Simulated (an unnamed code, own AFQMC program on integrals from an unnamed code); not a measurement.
# WN₃H₄ (quartet): AFQMC on the coupled-cluster ladder as a fragment species, def2-SVP

Aim: compute WN₃H₄ (quartet) with auxiliary-field quantum Monte Carlo on the same integrals as coupled cluster, and set the energies side by side.

Program: unnamed code, Gaussian basis, and an in-house AFQMC program on its integrals; all values are calculated. Level of theory: def2-SVP, frozen cores. These are calculated values, not measurements.

Plan: CCSD(T) on UHF; PBE (unrestricted); r2SCAN (unrestricted); CCSD(T) on UHF; PBE0 (unrestricted); B3LYP (unrestricted); wB97M-V (unrestricted); B2PLYP (unrestricted); CCSD(T) on UHF; PBE (unrestricted); r2SCAN (unrestricted); PBE0 (unrestricted); B3LYP (unrestricted); wB97M-V (unrestricted); B2PLYP (unrestricted); Phaseless AFQMC, CISD trial on UHF; CCSD(T) on ROHF; Phaseless AFQMC, CISD trial on ROHF.

1 further run of the same task is left out (it didn't finish). Runs told in other sessions of the task aren't counted.

## 1. What is computed

The geometry is a PBE0/def2-SVP stationary point (not a proven minimum). No spin-orbit coupling is included. Elements past krypton take def2 core potentials.

8 atoms, charge 0, spin multiplicity 4.

Atoms are counted from 1 here; the program's logs count them from 0.

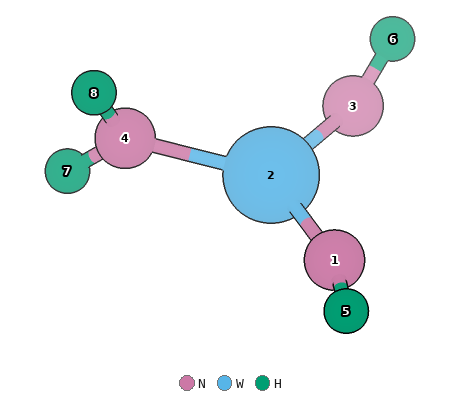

The geometry (nitrogen pink, tungsten blue, hydrogen teal); atoms are numbered from 1 in the order of the file.

## 2. CCSD(T) on UHF

Contents of in.yaml:

```yaml
crystal:
  periodic: [false, false, false]
  atoms:
    - {symbol: N, position_ang: [-1.199948, 0.412105, -1.505729]}
    - {symbol: W, position_ang: [-0.219804, -0.408422, -0.298038]}
    - {symbol: N, position_ang: [1.458809, -1.253761, -0.899906]}
    - {symbol: N, position_ang: [-0.702619, -0.620555, 1.604824]}
    - {symbol: H, position_ang: [-1.963948, 0.938069, -1.919666]}
    - {symbol: H, position_ang: [1.783153, -2.170539, -1.223717]}
    - {symbol: H, position_ang: [-0.399654, -0.015294, 2.367674]}
    - {symbol: H, position_ang: [-1.424528, -1.247423, 1.956519]}
basis:
  gaussian: {orbitals: def2-SVP}
magnetization: {spin_polarized: true, initial_magnetization: 3}
correlation: {method: ccsd_t, electrons: outside_noble_gas, hamiltonian_folder: ham}
```

Started as:

```bash
$ dft run in.yaml --threads 1 --pin off --events-out ev --progress --plain --max-ram 24576MiB --backend cuda --devices 0, --max-vram 18GiB
```

The program printed, cut to the lines that bear on the results:

```text
Functional definition: HF
  name "HF"
  cite "Fock, Z. Phys. 61, 126 (1930) doi:10.1007/BF01340294"
  parent pbe
[...]
954 factors; integrals over basis functions are off by at most 9.0e-4 eV
[...]
mean field -6310.31292780 eV, -231.8997228128 hartree, gradient 6.9e-6 eV, S^2 4.021270; 10 other end points of the search recorded, 0 dependent functions left out
determinant -6310.31292780 eV, -231.8997228128 hartree, with singles and doubles -6328.23234519 eV, -232.5582492557 hartree
determinant -6309.99553430 eV, -231.8880588168 hartree, with singles and doubles -6327.70140602 eV, -232.5387376010 hartree
determinant -6308.34767882 eV, -231.8275012449 hartree, with singles and doubles -6326.30154284 eV, -232.4872935783 hartree
determinant -6307.57511234 eV, -231.7991099507 hartree, with singles and doubles -6325.25596388 eV, -232.4488692600 hartree
determinant -6310.31292780 eV, -231.8997228128 hartree, with singles and doubles -6328.25418089 eV, -232.5590517030 hartree
determinant -6309.99553430 eV, -231.8880588168 hartree, with singles and doubles -6327.72454337 eV, -232.5395878830 hartree
7 core orbitals not correlated: weight in the atoms' cores, before any rotation towards them, 0.989 or more for the frozen orbitals, at most 0.006 for the correlated occupied ones
reference -6310.31292780 eV, -231.8997228128 hartree; 14, 11 occupied and 73, 76 virtual orbitals, 954 factors
second order -16.93239676 eV of doubles, -0.00000000 eV of singles
cycle   1  -17.94124921 eV  change    3.9e-6 eV  update   3.9e-6
perturbative correction -0.75691247 eV, -0.0278160203 hartree
Total energy: -6329.01108948 eV, -232.5868675806 hartree
```

Wall time 6.5 s (1 × NVIDIA H100 80GB HBM3 with 1 thread of AMD EPYC 7R13 (Zen 3), shared host); peak host memory 2.7 GiB.

From the report: ⟨S²⟩ of the determinant 4.021 (pure quartet: 3.75); correlation -18.6982 eV; T1 0.046; largest double amplitude 0.06.

This run also writes the integrals to the folder ham.

## 3. PBE (unrestricted)

Changes to in.yaml since step 2:

```diff
@@ -14,2 +14,3 @@
 magnetization: {spin_polarized: true, initial_magnetization: 3}
-correlation: {method: ccsd_t, electrons: outside_noble_gas, hamiltonian_folder: ham}
+hamiltonian: {xc: {name: PBE}}
+output: {orbitals: {seedname: orbitals}}
```

Started as:

```bash
$ dft run in.yaml --threads 1 --pin off --events-out ev --progress --plain --max-ram 8192MiB --backend cpu
```

The program printed:

```text
Functional definition: PBE
  name "PBE"
  cite "Perdew, Burke & Ernzerhof, Phys. Rev. Lett. 77, 3865 (1996) doi:10.1103/PhysRevLett.77.3865"
  parent pbe
  parameter kappa = 0.804
  parameter beta = 0.06672455060314922
  exchange = pbe_x(kappa = kappa, mu = beta*pi^2/3)
  correlation = pbe_c(beta = beta)
1055 factors; their error is unknown
mean field evaluation 1: about -6332.6481 eV, gradient 6.8e1 eV
mean field evaluation 2: about -6191.9514 eV, gradient 1.6e2 eV
mean field evaluation 4: about -6349.4655 eV, gradient 2.2e1 eV
mean field evaluation 8: about -6351.7467 eV, gradient 9.0e-1 eV
mean field evaluation 16: about -6351.6906 eV, gradient 2.1e-3 eV
mean field evaluation 32: about -6347.2633 eV, gradient 2.1e1 eV
mean field -6351.69056073 eV, -233.4203227765 hartree, gradient 3.9e-5 eV, S^2 3.760752; 6 other end points of the search recorded, 0 dependent functions left out
reference -6351.69062134 eV, -233.4203250037 hartree; 21, 18 occupied and 73, 76 virtual orbitals, 1055 factors
Total energy: -6351.69062134 eV, -233.4203250037 hartree
```

Wall time 7.5 s (1 thread of AMD EPYC 7R13 (Zen 3), shared host); peak memory 2.7 GiB.

From the report: ⟨S²⟩ of the determinant 3.761 (pure quartet: 3.75).

## 4. r2SCAN (unrestricted)

Changes to in.yaml since step 3:

```diff
@@ -14,3 +14,2 @@
 magnetization: {spin_polarized: true, initial_magnetization: 3}
-hamiltonian: {xc: {name: PBE}}
-output: {orbitals: {seedname: orbitals}}
+hamiltonian: {xc: {name: r2SCAN}}
```

Launched as before.

The program printed:

```text
Functional definition: r2SCAN
  name "r2SCAN"
  cite "Furness, Kaplan, Ning, Perdew & Sun, J. Phys. Chem. Lett. 11, 8208 (2020) doi:10.1021/acs.jpclett.0c02405"
  cite "Furness, Kaplan, Ning, Perdew & Sun, J. Phys. Chem. Lett. 11, 9248 (2020) doi:10.1021/acs.jpclett.0c03077"
  parent r2scan
  parameter k0 = 0.174
  parameter k1 = 0.065
  parameter a1 = 4.9479
  exchange = r2scan_x(k0 = k0, k1 = k1, a1 = a1)
  correlation = r2scan_c
1055 factors; their error is unknown
mean field evaluation 1: about -6338.6169 eV, gradient 6.2e1 eV
mean field evaluation 2: about -6230.1446 eV, gradient 1.5e2 eV
mean field evaluation 4: about -6353.1382 eV, gradient 1.6e1 eV
mean field evaluation 8: about -6354.3838 eV, gradient 4.1e-1 eV
mean field evaluation 16: about -6354.3324 eV, gradient 6.4e-3 eV
mean field evaluation 32: about -6354.1858 eV, gradient 7.5e-1 eV
mean field -6354.33238145 eV, -233.5174078970 hartree, gradient 1.1e-5 eV, S^2 3.770318; 3 other end points of the search recorded, 0 dependent functions left out
reference -6354.33241178 eV, -233.5174090115 hartree; 21, 18 occupied and 73, 76 virtual orbitals, 1055 factors
Total energy: -6354.33241178 eV, -233.5174090115 hartree
```

It took 13 s on 1 thread of AMD EPYC 7R13 (Zen 3), shared host; peak memory 2.7 GiB.

From the report: ⟨S²⟩ of the determinant 3.770 (pure quartet: 3.75).

## 5. CCSD(T) on UHF

Changes to in.yaml since step 4:

```diff
@@ -12,4 +12,4 @@
 basis:
-  gaussian: {orbitals: def2-SVP}
+  gaussian: {orbitals: def2-TZVPP}
 magnetization: {spin_polarized: true, initial_magnetization: 3}
-hamiltonian: {xc: {name: r2SCAN}}
+correlation: {method: ccsd_t, electrons: outside_noble_gas}
```

Started as:

```bash
$ dft run in.yaml --threads 1 --pin off --events-out ev --progress --plain --max-ram 24576MiB --backend cuda --devices 0, --max-vram 18GiB
```

The program printed, cut to the lines that bear on the results:

```text
Functional definition: HF
  name "HF"
  cite "Fock, Z. Phys. 61, 126 (1930) doi:10.1007/BF01340294"
  parent pbe
[...]
1277 factors; integrals over basis functions are off by at most 9.0e-4 eV
[...]
mean field -6316.53926122 eV, -232.1285363456 hartree, gradient 4.4e-6 eV, S^2 3.986997; 11 other end points of the search recorded, 0 dependent functions left out
determinant -6316.53926122 eV, -232.1285363456 hartree, with singles and doubles -6338.48033960 eV, -232.9348561039 hartree
determinant -6316.18601206 eV, -232.1155546786 hartree, with singles and doubles -6337.93742136 eV, -232.9149042267 hartree
determinant -6314.71018470 eV, -232.0613190233 hartree, with singles and doubles -6336.73693884 eV, -232.8707873078 hartree
determinant -6313.89929145 eV, -232.0315192460 hartree, with singles and doubles -6335.73565001 eV, -232.8339906219 hartree
determinant -6313.12229871 eV, -232.0029652896 hartree, with singles and doubles -6334.33892706 eV, -232.7826620005 hartree
determinant -6316.53926122 eV, -232.1285363456 hartree, with singles and doubles -6338.35487561 eV, -232.9302453875 hartree
determinant -6316.18601206 eV, -232.1155546786 hartree, with singles and doubles -6337.81664698 eV, -232.9104658502 hartree
7 core orbitals not correlated: weight in the atoms' cores, before any rotation towards them, 0.989 or more for the frozen orbitals, at most 0.006 for the correlated occupied ones
reference -6316.53926122 eV, -232.1285363456 hartree; 14, 11 occupied and 184, 187 virtual orbitals, 1277 factors
second order -21.17156593 eV of doubles, -0.00000000 eV of singles
cycle   1  -21.81561481 eV  change   -4.2e-7 eV  update   3.6e-6
perturbative correction -1.16135539 eV, -0.0426790235 hartree
Total energy: -6339.51623142 eV, -232.9729244264 hartree
```

It took 21 s on 1 × NVIDIA H100 80GB HBM3 with 1 thread of AMD EPYC 7R13 (Zen 3), shared host; peak host memory 2.7 GiB.

From the report: ⟨S²⟩ of the determinant 3.987 (pure quartet: 3.75); correlation -22.9770 eV; T1 0.042; largest double amplitude 0.03.

## 6. PBE0 (unrestricted)

Changes to in.yaml since step 5:

```diff
@@ -12,4 +12,5 @@
 basis:
-  gaussian: {orbitals: def2-TZVPP}
+  gaussian: {orbitals: def2-SVP}
 magnetization: {spin_polarized: true, initial_magnetization: 3}
-correlation: {method: ccsd_t, electrons: outside_noble_gas}
+hamiltonian: {xc: {name: PBE0}}
+output: {orbitals: {seedname: orbitals}}
```

Started as:

```bash
$ dft run in.yaml --threads 1 --pin off --events-out ev --progress --plain --max-ram 8192MiB --backend cpu
```

The program printed, cut to the lines that bear on the results:

```text
Functional definition: PBE0
  name "PBE0"
  cite "Adamo & Barone, J. Chem. Phys. 110, 6158 (1999) doi:10.1063/1.478522"
  cite "Perdew, Burke & Ernzerhof, Phys. Rev. Lett. 77, 3865 (1996) doi:10.1103/PhysRevLett.77.3865"
  parent pbe
[...]
954 factors; integrals over basis functions are off by at most 9.0e-4 eV
[...]
mean field -6350.12100409 eV, -233.3626426336 hartree, gradient 1.9e-5 eV, S^2 3.770093; 2 other end points of the search recorded, 0 dependent functions left out
reference -6350.12104926 eV, -233.3626442936 hartree; 21, 18 occupied and 73, 76 virtual orbitals, 954 factors
Total energy: -6350.12104926 eV, -233.3626442936 hartree
```

Wall time 9 s (1 thread of AMD EPYC 7R13 (Zen 3), shared host); peak memory 2.7 GiB.

From the report: ⟨S²⟩ of the determinant 3.770 (pure quartet: 3.75).

## 7. B3LYP (unrestricted)

Changes to in.yaml since step 6:

```diff
@@ -14,3 +14,2 @@
 magnetization: {spin_polarized: true, initial_magnetization: 3}
-hamiltonian: {xc: {name: PBE0}}
-output: {orbitals: {seedname: orbitals}}
+hamiltonian: {xc: {name: B3LYP}}
```

Same command.

The program printed, cut to the lines that bear on the results:

```text
Functional definition: B3LYP
  name "B3LYP"
  cite "Stephens, Devlin, Chabalowski & Frisch, J. Phys. Chem. 98, 11623 (1994) doi:10.1021/j100096a001"
  cite "Becke, Phys. Rev. A 38, 3098 (1988) doi:10.1103/PhysRevA.38.3098"
  cite "Lee, Yang & Parr, Phys. Rev. B 37, 785 (1988) doi:10.1103/PhysRevB.37.785"
  cite "Vosko, Wilk & Nusair, Can. J. Phys. 58, 1200 (1980) doi:10.1139/p80-159"
[...]
954 factors; integrals over basis functions are off by at most 9.0e-4 eV
[...]
mean field -6356.29605119 eV, -233.5895714288 hartree, gradient 1.4e-5 eV, S^2 3.763469; 2 other end points of the search recorded, 0 dependent functions left out
reference -6356.29633902 eV, -233.5895820065 hartree; 21, 18 occupied and 73, 76 virtual orbitals, 954 factors
Total energy: -6356.29633902 eV, -233.5895820065 hartree
```

Wall time 7.5 s (1 thread of AMD EPYC 7R13 (Zen 3), shared host); peak memory 2.7 GiB.

From the report: ⟨S²⟩ of the determinant 3.763 (pure quartet: 3.75).

## 8. wB97M-V (unrestricted)

Changes to in.yaml since step 7:

```diff
@@ -14,2 +14,3 @@
 magnetization: {spin_polarized: true, initial_magnetization: 3}
-hamiltonian: {xc: {name: B3LYP}}
+hamiltonian: {xc: {name: wB97M-V}}
+output: {orbitals: {seedname: orbitals}}
```

The command is unchanged.

The program printed, cut to the lines that bear on the results:

```text
Functional definition: wB97M-V
  name "wB97M-V"
  cite "Mardirossian & Head-Gordon, J. Chem. Phys. 144, 214110 (2016) doi:10.1063/1.4952647"
  cite "Becke, J. Chem. Phys. 107, 8554 (1997) doi:10.1063/1.475007"
  cite "Vydrov & Van Voorhis, J. Chem. Phys. 133, 244103 (2010) doi:10.1063/1.3521275"
  # Of w^i u^j: cxij and so on, Table III.
[...]
  gx(w, u) = 1 - cx + cx01*u + cx10*w
  gss(w, u) = css00 + css04*u^4 + css10*w + css20*w^2 + css43*w^4*u^3
  gos(w, u) = cos00 + cos10*w + (cos20 + cos21*u)*w^2 + (cos60 + cos61*u)*w^6
[...]
      + integral(e_c_pw_mod_opposite_spin*gos(b97_w_opposite, b97_u_opposite)) + vv10(b, c)
954 factors; integrals over basis functions are off by at most 9.0e-4 eV
246 factors; integrals over basis functions are off by at most 1.1e-4 eV
[...]
mean field -6351.01330883 eV, -233.3954342282 hartree, gradient 1.4e-5 eV, S^2 3.767494; 2 other end points of the search recorded, 0 dependent functions left out
reference -6351.01337819 eV, -233.3954367769 hartree; 21, 18 occupied and 73, 76 virtual orbitals, 954 factors
Total energy: -6351.01337819 eV, -233.3954367769 hartree
```

Run time: 37 s. Hardware: 1 thread of AMD EPYC 7R13 (Zen 3), shared host; peak memory 2.7 GiB.

From the report: ⟨S²⟩ of the determinant 3.767 (pure quartet: 3.75).

## 9. B2PLYP (unrestricted)

Changes to in.yaml since step 8:

```diff
@@ -14,3 +14,3 @@
 magnetization: {spin_polarized: true, initial_magnetization: 3}
-hamiltonian: {xc: {name: wB97M-V}}
-output: {orbitals: {seedname: orbitals}}
+hamiltonian: {xc: {name: B2PLYP}}
+correlation: {electrons: outside_noble_gas}
```

Same command.

The program printed, cut to the lines that bear on the results:

```text
Functional definition: B2PLYP
  name "B2PLYP"
  cite "Grimme, J. Chem. Phys. 124, 034108 (2006) doi:10.1063/1.2148954"
  cite "Becke, Phys. Rev. A 38, 3098 (1988) doi:10.1103/PhysRevA.38.3098"
  cite "Lee, Yang & Parr, Phys. Rev. B 37, 785 (1988) doi:10.1103/PhysRevB.37.785"
[...]
954 factors; integrals over basis functions are off by at most 9.0e-4 eV
[...]
mean field -6339.40749741 eV, -232.9689285251 hartree, gradient 9.6e-6 eV, S^2 3.785975; 3 other end points of the search recorded, 0 dependent functions left out
7 core orbitals not correlated: weight in the atoms' cores, before any rotation towards them, 0.993 or more for the frozen orbitals, at most 0.003 for the correlated occupied ones
reference -6339.40767638 eV, -232.9689351019 hartree; 14, 11 occupied and 73, 76 virtual orbitals, 954 factors
second order -22.50603651 eV of doubles, -0.00000000 eV of singles
Total energy: -6345.48430623 eV, -233.1922471303 hartree
```

It took 10 s on 1 thread of AMD EPYC 7R13 (Zen 3), shared host; peak memory 2.7 GiB.

From the report: ⟨S²⟩ of the determinant 3.786 (pure quartet: 3.75).

## 10. CCSD(T) on UHF

Changes to in.yaml since step 9:

```diff
@@ -12,5 +12,4 @@
 basis:
-  gaussian: {orbitals: def2-SVP}
+  gaussian: {orbitals: "def2-QZVPP.json"}
 magnetization: {spin_polarized: true, initial_magnetization: 3}
-hamiltonian: {xc: {name: B2PLYP}}
-correlation: {electrons: outside_noble_gas}
+correlation: {method: ccsd_t, electrons: outside_noble_gas}
```

Started as:

```bash
$ dft run in.yaml --threads 1 --pin off --events-out ev --progress --plain --max-ram 24576MiB --backend cuda --devices 0, --max-vram 18GiB
```

The program printed, cut to the lines that bear on the results:

```text
Functional definition: HF
  name "HF"
  cite "Fock, Z. Phys. 61, 126 (1930) doi:10.1007/BF01340294"
  parent pbe
[...]
2261 factors; integrals over basis functions are off by at most 7.7e-4 eV
[...]
mean field -6316.79649916 eV, -232.1379896658 hartree, gradient 6.3e-6 eV, S^2 3.985978; 10 other end points of the search recorded, 0 dependent functions left out
determinant -6316.79649916 eV, -232.1379896658 hartree, with singles and doubles -6340.14348256 eV, -232.9959754806 hartree
determinant -6316.44481657 eV, -232.1250655689 hartree, with singles and doubles -6339.60515423 eV, -232.9761922792 hartree
determinant -6314.98304284 eV, -232.0713463750 hartree, with singles and doubles -6338.43437429 eV, -232.9331669099 hartree
determinant -6313.54974352 eV, -232.0186735966 hartree, with singles and doubles -6336.91891501 eV, -232.8774748089 hartree
determinant -6316.79649916 eV, -232.1379896658 hartree, with singles and doubles -6339.79647461 eV, -232.9832231734 hartree
determinant -6316.44481657 eV, -232.1250655689 hartree, with singles and doubles -6339.26560324 eV, -232.9637140104 hartree
7 core orbitals not correlated: weight in the atoms' cores, before any rotation towards them, 0.989 or more for the frozen orbitals, at most 0.006 for the correlated occupied ones
reference -6316.79649916 eV, -232.1379896658 hartree; 14, 11 occupied and 351, 354 virtual orbitals, 2261 factors
second order -22.59819168 eV of doubles, -0.00000000 eV of singles
cycle   1  -22.99997400 eV  change    1.4e-6 eV  update   4.4e-6
perturbative correction -1.28009007 eV, -0.0470424423 hartree
Total energy: -6341.07656323 eV, -233.0302655627 hartree
```

Run time: 4.1 min. Hardware: 1 × NVIDIA H100 80GB HBM3 with 1 thread of AMD EPYC 7R13 (Zen 3), shared host; peak host memory 2.7 GiB.

From the report: ⟨S²⟩ of the determinant 3.986 (pure quartet: 3.75); correlation -24.2801 eV; T1 0.042; largest double amplitude 0.03.

## 11. PBE (unrestricted)

Changes to in.yaml since step 10:

```diff
@@ -12,4 +12,5 @@
 basis:
-  gaussian: {orbitals: "def2-QZVPP.json"}
+  gaussian: {orbitals: def2-TZVP}
 magnetization: {spin_polarized: true, initial_magnetization: 3}
-correlation: {method: ccsd_t, electrons: outside_noble_gas}
+hamiltonian: {xc: {name: PBE}}
+output: {orbitals: {seedname: orbitals}}
```

The command is unchanged.

The program printed:

```text
Functional definition: PBE
  name "PBE"
  cite "Perdew, Burke & Ernzerhof, Phys. Rev. Lett. 77, 3865 (1996) doi:10.1103/PhysRevLett.77.3865"
  parent pbe
  parameter kappa = 0.804
  parameter beta = 0.06672455060314922
  exchange = pbe_x(kappa = kappa, mu = beta*pi^2/3)
  correlation = pbe_c(beta = beta)
965 factors; their error is unknown
mean field evaluation 1: about -6333.6117 eV, gradient 7.9e1 eV
mean field evaluation 2: about -6168.4628 eV, gradient 1.8e2 eV
mean field evaluation 4: about -6352.3499 eV, gradient 3.4e1 eV
mean field evaluation 8: about -6357.4717 eV, gradient 1.6e0 eV
mean field evaluation 16: about -6357.4675 eV, gradient 3.6e-3 eV
mean field evaluation 32: about -6354.2547 eV, gradient 1.2e1 eV
mean field -6357.46753657 eV, -233.6326227226 hartree, gradient 8.2e-6 eV, S^2 3.761639; 6 other end points of the search recorded, 0 dependent functions left out
reference -6357.46758481 eV, -233.6326244956 hartree; 21, 18 occupied and 136, 139 virtual orbitals, 965 factors
Total energy: -6357.46758481 eV, -233.6326244956 hartree
```

Wall time 4.2 s (1 × NVIDIA H100 80GB HBM3 with 1 thread of AMD EPYC 7R13 (Zen 3), shared host); peak host memory 2.7 GiB.

From the report: ⟨S²⟩ of the determinant 3.762 (pure quartet: 3.75).

## 12. r2SCAN (unrestricted)

Changes to in.yaml since step 11:

```diff
@@ -14,3 +14,2 @@
 magnetization: {spin_polarized: true, initial_magnetization: 3}
-hamiltonian: {xc: {name: PBE}}
-output: {orbitals: {seedname: orbitals}}
+hamiltonian: {xc: {name: r2SCAN}}
```

The command is unchanged.

The program printed:

```text
Functional definition: r2SCAN
  name "r2SCAN"
  cite "Furness, Kaplan, Ning, Perdew & Sun, J. Phys. Chem. Lett. 11, 8208 (2020) doi:10.1021/acs.jpclett.0c02405"
  cite "Furness, Kaplan, Ning, Perdew & Sun, J. Phys. Chem. Lett. 11, 9248 (2020) doi:10.1021/acs.jpclett.0c03077"
  parent r2scan
  parameter k0 = 0.174
  parameter k1 = 0.065
  parameter a1 = 4.9479
  exchange = r2scan_x(k0 = k0, k1 = k1, a1 = a1)
  correlation = r2scan_c
965 factors; their error is unknown
mean field evaluation 1: about -6340.5015 eV, gradient 7.2e1 eV
mean field evaluation 2: about -6210.0782 eV, gradient 1.7e2 eV
mean field evaluation 4: about -6357.7063 eV, gradient 2.4e1 eV
mean field evaluation 8: about -6360.2189 eV, gradient 8.1e-1 eV
mean field evaluation 16: about -6360.2125 eV, gradient 4.9e-3 eV
mean field evaluation 32: about -6360.2125 eV, gradient 4.3e-5 eV
mean field -6360.21246418 eV, -233.7334969516 hartree, gradient 1.0e-5 eV, S^2 3.771633; 3 other end points of the search recorded, 0 dependent functions left out
reference -6360.21248145 eV, -233.7334975866 hartree; 21, 18 occupied and 136, 139 virtual orbitals, 965 factors
Total energy: -6360.21248145 eV, -233.7334975866 hartree
```

Run time: 5.5 s. Hardware: 1 × NVIDIA H100 80GB HBM3 with 1 thread of AMD EPYC 7R13 (Zen 3), shared host; peak host memory 2.7 GiB.

From the report: ⟨S²⟩ of the determinant 3.772 (pure quartet: 3.75).

(Part 1 of 2 ends here.)
